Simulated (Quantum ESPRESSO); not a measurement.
**Zn (Zinc): functionals and potentials for phonons**

Aim: how far do the phonons of Zn (Zinc) hang on the functional and the potentials?

Program: Quantum ESPRESSO 7.5. Level of theory: DFT LDA, scalar-relativistic, plane waves, PseudoDojo norm-conserving pseudopotentials. Results are calculated unless marked as measured.

The database entry behind the starting cell differs from later determinations by our own check (about 0.3 % long), so it need not match the best structure at ambient conditions.

## Step 1: Starting point

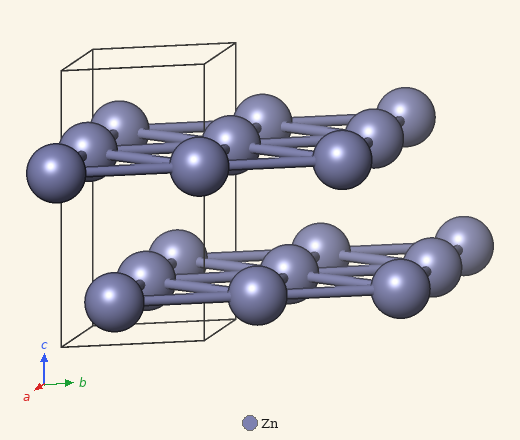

The cell as given, slightly off an axis (zinc blue). 3×3×1 cells are drawn.

Structure file:

```cif
data_structure
_symmetry_space_group_name_H-M 'P 1'
_symmetry_Int_Tables_number 1
_cell_length_a 2.6700
_cell_length_b 2.6700
_cell_length_c 4.9660
_cell_angle_alpha 90.000
_cell_angle_beta 90.000
_cell_angle_gamma 120.000
_cell_volume 30.66
loop_
_atom_site_label
_atom_site_type_symbol
_atom_site_fract_x
_atom_site_fract_y
_atom_site_fract_z
_atom_site_occupancy
Zn1 Zn 0.33333 0.66667 0.25000 1
Zn2 Zn 0.66667 0.33333 0.75000 1
```

## Step 2: A probe with smearing

A cheap run with smearing and empty bands tells whether the crystal has a gap, which decides between fixed occupations and smearing later on.

probe.in

```
 &control
    calculation='scf',
    prefix='x',
    outdir='./tmp',
    pseudo_dir='./pseudo',
    tprnfor=.true.,
    tstress=.true.,
    verbosity='high',
 /
 &system
    ibrav=0,
    nat=2,
    ntyp=1,
    ecutwfc=84.0,
    occupations='smearing',
    smearing='gaussian',
    degauss=0.01,
 /
 &electrons
    conv_thr=1.0d-07,
    mixing_beta=0.7,
    electron_maxstep=100,
 /
ATOMIC_SPECIES
 Zn     65.3800  Zn.upf
CELL_PARAMETERS angstrom
     2.670000000    0.000000000    0.000000000
    -1.335000000    2.312287828    0.000000000
     0.000000000    0.000000000    4.966000000
ATOMIC_POSITIONS crystal
 Zn     0.333333333   0.666666667   0.250000000
 Zn     0.666666667   0.333333333   0.750000000
K_POINTS automatic
 9 9 4 0 0 0
```

On the command line:

```bash
$ OMP_NUM_THREADS=1 mpirun -n 8 pw.x -nk 8 -in probe.in > probe.out
```

The program printed:

```text
[banners, grids, parts of the stress and lines that vanish by symmetry left out]
Program PWSCF v.7.5
     Message from routine setup:
     using ibrav=0 with symmetry is DISCOURAGED, use correct ibrav instead
[...]
kinetic-energy cutoff     =      84.0000  Ry
     charge density cutoff     =     336.0000  Ry
     scf convergence threshold =      1.0E-07
[...]
Exchange-correlation= SLA  PW   NOGX NOGC
                           (   1   4   0   0   0   0   0)
[...]
24 Sym. Ops., with inversion, found (12 have fractional translation)
[...]
(     0          1          0      )
                  (     0          0          1      )
[...]
(  0.0000000  1.0000000  0.0000000 )
                  (  0.0000000  0.0000000  1.0000000 )
[...]
(     0         -1          0      )       ( -0.0000000 )
[...]
(  0.0000000  0.0000000  1.0000000 )
[...]
(    -1          0          0      )
                  (     0          0          1      )
[...]
( -0.8660254 -0.5000000  0.0000000 )
                  (  0.0000000  0.0000000  1.0000000 )
[...]
number of k points=    36  Gaussian smearing, width (Ry)=  0.0100
[...]
End of self-consistent calculation
[...]
the Fermi energy is    14.6512 ev
!    total energy              =    -835.67065766 Ry
[...]
convergence has been achieved in   6 iterations
[...]
atom    1 type  1   force =    -0.00000000    0.00000000    0.00000000
     atom    2 type  1   force =     0.00000000   -0.00000000    0.00000000
[...]
Total force =     0.000000     Total SCF correction =     0.000000
[...]
total   stress  (Ry/bohr**3)                   (kbar)     P=      -89.29
[...]
XML data file, charge density, pseudopotentials, collected wavefunctions

   JOB DONE.
```

Run time: 4.3 s. Hardware: 8 MPI ranks of Arm Neoverse V1, shared host.

Numbers from this step:

```yaml
volume_per_atom: 15.33 Å³
pressure: -8.929 GPa
gap_on_the_k_mesh: 0 eV
```

No gap opens on this mesh, so smearing is kept; the start stands at -8.9 GPa.

## Step 3: Relaxation

The relaxation runs at a cutoff a fifth above that of the response, since stress converges more slowly with the basis than frequencies do. Forces and stress are brought to rest with tight thresholds.

relax.in

```
 &control
    calculation='vc-relax',
    prefix='x',
    outdir='./tmp',
    pseudo_dir='./pseudo',
    tprnfor=.true.,
    tstress=.true.,
    forc_conv_thr=2.0d-05,
    etot_conv_thr=1.0d-07,
    nstep=40,
 /
 &system
    ibrav=0,
    nat=2,
    ntyp=1,
    ecutwfc=101,
    occupations='smearing',
    smearing='mv',
    degauss=0.02,
 /
 &electrons
    conv_thr=1.0d-11,
    mixing_beta=0.7,
    electron_maxstep=100,
 /
 &ions
 /
 &cell
    press_conv_thr=0.2,
 /
ATOMIC_SPECIES
 Zn     65.3800  Zn.upf
CELL_PARAMETERS angstrom
     2.670000000    0.000000000    0.000000000
    -1.335000000    2.312287828    0.000000000
     0.000000000    0.000000000    4.966000000
ATOMIC_POSITIONS crystal
 Zn     0.333333333   0.666666667   0.250000000
 Zn     0.666666667   0.333333333   0.750000000
K_POINTS automatic
 15 15 8 0 0 0
```

On the command line:

```bash
$ OMP_NUM_THREADS=1 mpirun -n 8 pw.x -nk 8 -in relax.in > relax.out
```

The program printed:

```text
[banners, grids, parts of the stress and lines that vanish by symmetry left out]
[banner, memory and clock lines left out]
Program PWSCF v.7.5

[...]
kinetic-energy cutoff     =     101.0000  Ry
     charge density cutoff     =     404.0000  Ry
     scf convergence threshold =      1.0E-11
[...]
energy convergence thresh.=      1.0E-07
     force convergence thresh. =      2.0E-05
     press convergence thresh. =      2.0E-01
     Exchange-correlation= SLA  PW   NOGX NOGC
                           (   1   4   0   0   0   0   0)
[...]
24 Sym. Ops., with inversion, found (12 have fractional translation)
[...]
number of k points=   135  Marzari-Vanderbilt smearing, width (Ry)=  0.0200
[...]
End of self-consistent calculation
[...]
the Fermi energy is    14.4661 ev
!    total energy              =    -835.67383700 Ry
[...]
convergence has been achieved in  11 iterations
[...]
atom    1 type  1   force =     0.00000000    0.00000000    0.00000000
     atom    2 type  1   force =     0.00000000    0.00000000    0.00000000
     Total force =     0.000000     Total SCF correction =     0.000000
[...]
total   stress  (Ry/bohr**3)                   (kbar)     P=      -95.63
[...]
number of bfgs steps    =   0
[...]
CELL_PARAMETERS (angstrom)
[...]
ATOMIC_POSITIONS (crystal)
Zn               0.3333333330        0.6666666670        0.2500000000
Zn               0.6666666670        0.3333333330        0.7500000000
[...]
New effective cutoffs (rho, wfc):  419.70  105.18
[...]
End of self-consistent calculation
[...]
the Fermi energy is    15.3820 ev
!    total energy              =    -835.67992513 Ry
[...]
convergence has been achieved in   8 iterations
[...]
atom    1 type  1   force =     0.00000000    0.00000000    0.00000000
     atom    2 type  1   force =     0.00000000    0.00000000    0.00000000
     Total force =     0.000000     Total SCF correction =     0.000000
[...]
total   stress  (Ry/bohr**3)                   (kbar)     P=      -61.86
[...]
number of bfgs steps    =   1
[...]
CELL_PARAMETERS (angstrom)
[...]
ATOMIC_POSITIONS (crystal)
Zn               0.3333333330        0.6666666670        0.2500000000
Zn               0.6666666670        0.3333333330        0.7500000000
[...]
New effective cutoffs (rho, wfc):  446.59  111.96
[...]
End of self-consistent calculation
[...]
the Fermi energy is    16.7321 ev
!    total energy              =    -835.68308746 Ry
[...]
convergence has been achieved in   9 iterations
[...]
atom    1 type  1   force =     0.00000000   -0.00000000    0.00000000
     atom    2 type  1   force =    -0.00000000    0.00000000   -0.00000000
     Total force =     0.000000     Total SCF correction =     0.000000
[...]
total   stress  (Ry/bohr**3)                   (kbar)     P=       14.04
[...]
number of bfgs steps    =   2
[...]
CELL_PARAMETERS (angstrom)
[...]
ATOMIC_POSITIONS (crystal)
[...]
New effective cutoffs (rho, wfc):  442.90  111.04
[...]
End of self-consistent calculation
[...]
the Fermi energy is    16.5014 ev
!    total energy              =    -835.68318193 Ry
[...]
the Fermi energy is    16.4433 ev
!    total energy              =    -835.68323099 Ry
[...]
convergence has been achieved in   6 iterations
[...]
atom    1 type  1   force =     0.00000000   -0.00000000    0.00000000
     atom    2 type  1   force =    -0.00000000    0.00000000   -0.00000000
     Total force =     0.000000     Total SCF correction =     0.000000
[...]
total   stress  (Ry/bohr**3)                   (kbar)     P=        0.53
[...]
number of bfgs steps    =   5
[...]
New effective cutoffs (rho, wfc):  444.79  111.53
[...]
the Fermi energy is    16.3893 ev
!    total energy              =    -835.68325433 Ry
[...]
convergence has been achieved in   7 iterations
[...]
atom    1 type  1   force =     0.00000000    0.00000000   -0.00000000
     atom    2 type  1   force =    -0.00000000   -0.00000000    0.00000000
     Total force =     0.000000     Total SCF correction =     0.000000
[...]
total   stress  (Ry/bohr**3)                   (kbar)     P=        0.25
[...]
number of bfgs steps    =   6
[...]
New effective cutoffs (rho, wfc):  445.43  111.70
[...]
the Fermi energy is    16.3490 ev
!    total energy              =    -835.68325961 Ry
[...]
convergence has been achieved in   6 iterations
[...]
atom    1 type  1   force =     0.00000000    0.00000000   -0.00000000
     atom    2 type  1   force =    -0.00000000   -0.00000000    0.00000000
     Total force =     0.000000     Total SCF correction =     0.000000
[...]
total   stress  (Ry/bohr**3)                   (kbar)     P=        0.01
[...]
number of bfgs steps    =   7
[...]
small trust_radius: resetting bfgs history
[...]
CELL_PARAMETERS (angstrom)
[...]
ATOMIC_POSITIONS (crystal)
[...]
New effective cutoffs (rho, wfc):  445.43  111.70
[...]
End of self-consistent calculation
[...]
the Fermi energy is    16.3489 ev
!    total energy              =    -835.68325961 Ry
[...]
convergence has been achieved in   2 iterations
[...]
atom    1 type  1   force =     0.00000000    0.00000000   -0.00000000
     atom    2 type  1   force =    -0.00000000   -0.00000000    0.00000000
     Total force =     0.000000     Total SCF correction =     0.000000
[...]
total   stress  (Ry/bohr**3)                   (kbar)     P=        0.00
[...]
bfgs converged in   9 scf cycles and   8 bfgs steps
[...]
End of BFGS Geometry Optimization
     Final enthalpy           =    -835.6832596100 Ry
     File ./tmp/x.bfgs deleted, as requested
[...]
CELL_PARAMETERS (angstrom)
[...]
ATOMIC_POSITIONS (crystal)
Zn               0.3333333330        0.6666666670        0.2500000000
Zn               0.6666666670        0.3333333330        0.7500000000
[...]
Final scf calculation at the relaxed structure.
[...]
kinetic-energy cutoff     =     101.0000  Ry
     charge density cutoff     =     404.0000  Ry
     scf convergence threshold =      1.0E-13
[...]
press convergence thresh. =      2.0E-01
     Exchange-correlation= SLA  PW   NOGX NOGC
                           (   1   4   0   0   0   0   0)
[...]
24 Sym. Ops., with inversion, found (12 have fractional translation)
[...]
number of k points=   135  Marzari-Vanderbilt smearing, width (Ry)=  0.0200
[...]
End of self-consistent calculation
[...]
the Fermi energy is    16.3489 ev
!    total energy              =    -835.68325307 Ry
[...]
convergence has been achieved in  12 iterations
[...]
atom    1 type  1   force =    -0.00000000   -0.00000000    0.00000000
     atom    2 type  1   force =     0.00000000    0.00000000   -0.00000000
     Total force =     0.000000     Total SCF correction =     0.000000
[...]
total   stress  (Ry/bohr**3)                   (kbar)     P=        0.04
[...]
XML data file, charge density, pseudopotentials, collected wavefunctions
```

It took 3 min on 8 MPI ranks; 24 min of CPU time.

Step by step:

```tsv
step	energy less that of the first step (eV)	largest force (eV/Å)	pressure (GPa)	volume (Å³)
1	0.0000	0.0000	-9.56	30.66
2	-0.0828	0.0000	-6.19	29.19
3	-0.1259	0.0000	1.40	27.18
4	-0.1271	0.0000	0.07	27.49
5	-0.1275	0.0000	0.07	27.50
6	-0.1278	0.0000	0.05	27.54
7	-0.1281	0.0000	0.03	27.59
8	-0.1282	0.0000	0.00	27.62
9	-0.1282	0.0000	0.00	27.62
10	-0.1281	0.0000	0.00	27.62
```

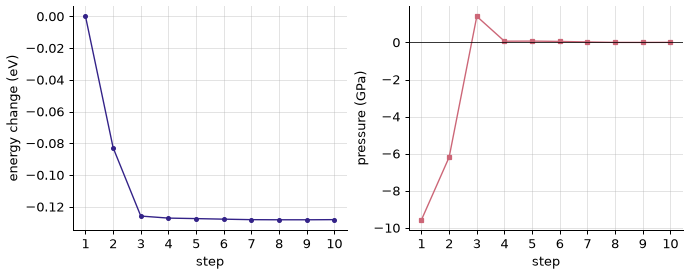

Energy and pressure along the relaxation.

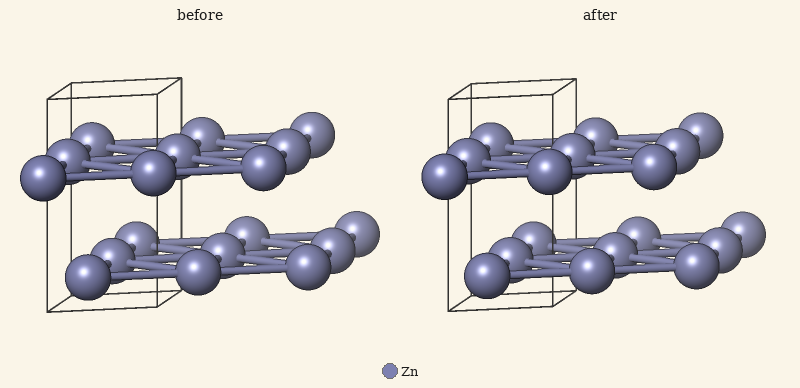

The structure before and after the relaxation, drawn at the same scale.

```tsv
conventional cell, symmetrised	before	after	change
a (Å)	2.670	2.539	-4.9 %
b (Å)	2.670	2.539	-4.9 %
c (Å)	4.966	4.949	-0.3 %
volume (Å³/atom)	15.33	13.81	-9.9 %
```

The relaxed structure:

```cif
data_structure
_symmetry_space_group_name_H-M 'P 1'
_symmetry_Int_Tables_number 1
_cell_length_a 2.5388
_cell_length_b 2.5388
_cell_length_c 4.9487
_cell_angle_alpha 90.000
_cell_angle_beta 90.000
_cell_angle_gamma 120.000
_cell_volume 27.62
loop_
_atom_site_label
_atom_site_type_symbol
_atom_site_fract_x
_atom_site_fract_y
_atom_site_fract_z
_atom_site_occupancy
Zn1 Zn 0.33333 0.66667 0.25000 1
Zn2 Zn 0.66667 0.33333 0.75000 1
```

The last row of the table of steps is pw.x's closing run on a basis chosen anew for the final cell, so its energy can jump.

Numbers from this step:

| Quantity | Value |
| --- | --- |
| volume per atom | 13.81 Å³ |
| pressure | 0.004 GPa |

The volume changes by -9.9 % from the cell with which this run began.

## Step 4: Self-consistent run for the response

Perturbation theory inherits every error of the wavefunctions, so the threshold is set near the limit of the arithmetic. Smearing stays on, as the first look found no gap above 0.3 eV.

scf.in

```
 &control
    calculation='scf',
    prefix='x',
    outdir='./tmp',
    pseudo_dir='./pseudo',
    tprnfor=.true.,
    tstress=.true.,
 /
 &system
    ibrav=0,
    nat=2,
    ntyp=1,
    ecutwfc=84.0,
    occupations='smearing',
    smearing='mv',
    degauss=0.02,
 /
 &electrons
    conv_thr=1.0d-12,
    mixing_beta=0.7,
    electron_maxstep=100,
 /
ATOMIC_SPECIES
 Zn     65.3800  Zn.upf
CELL_PARAMETERS angstrom
     2.538791680    0.000000000    0.000000000
    -1.269395840    2.198658090    0.000000000
     0.000000000    0.000000000    4.948743795
ATOMIC_POSITIONS crystal
 Zn     0.333333333   0.666666667   0.250000000
 Zn     0.666666667   0.333333333   0.750000000
K_POINTS automatic
 16 16 8 0 0 0
```

On the command line:

```bash
$ OMP_NUM_THREADS=1 mpirun -n 8 pw.x -nk 8 -in scf.in > scf.out
```

The program printed:

```text
[banners, grids, parts of the stress and lines that vanish by symmetry left out]
[banner, memory and clock lines left out]
Program PWSCF v.7.5

[...]
kinetic-energy cutoff     =      84.0000  Ry
     charge density cutoff     =     336.0000  Ry
     scf convergence threshold =      1.0E-12
[...]
Exchange-correlation= SLA  PW   NOGX NOGC
                           (   1   4   0   0   0   0   0)
[...]
24 Sym. Ops., with inversion, found (12 have fractional translation)
[...]
number of k points=   150  Marzari-Vanderbilt smearing, width (Ry)=  0.0200
[...]
End of self-consistent calculation
[...]
the Fermi energy is    16.3406 ev
!    total energy              =    -835.68228210 Ry
[...]
convergence has been achieved in  11 iterations
[...]
atom    1 type  1   force =     0.00000000   -0.00000000    0.00000000
     atom    2 type  1   force =     0.00000000    0.00000000    0.00000000
     Total force =     0.000000     Total SCF correction =     0.000000
[...]
total   stress  (Ry/bohr**3)                   (kbar)     P=        1.46
[...]
XML data file, charge density, pseudopotentials, collected wavefunctions
```

It took 21 s on 8 MPI ranks; 2.8 min of CPU time.

Read from the output:

```
pressure : 0.1457 GPa
```

The cell stands at 0.15 GPa, close enough for phonons.

[end of part 1 of 3]

[Host names and launcher messages were left out of these logs when they were recorded.]

[Logs are printed without paths, hosts, clocks, repeated set-up lines and the standing remarks that a program may print on its own settings, such as how far it seeks lower states.]

[Hosts, paths, dates, database ids (printed as entryN), source tags and the programs' standing remarks are cut or masked in the printed files.]
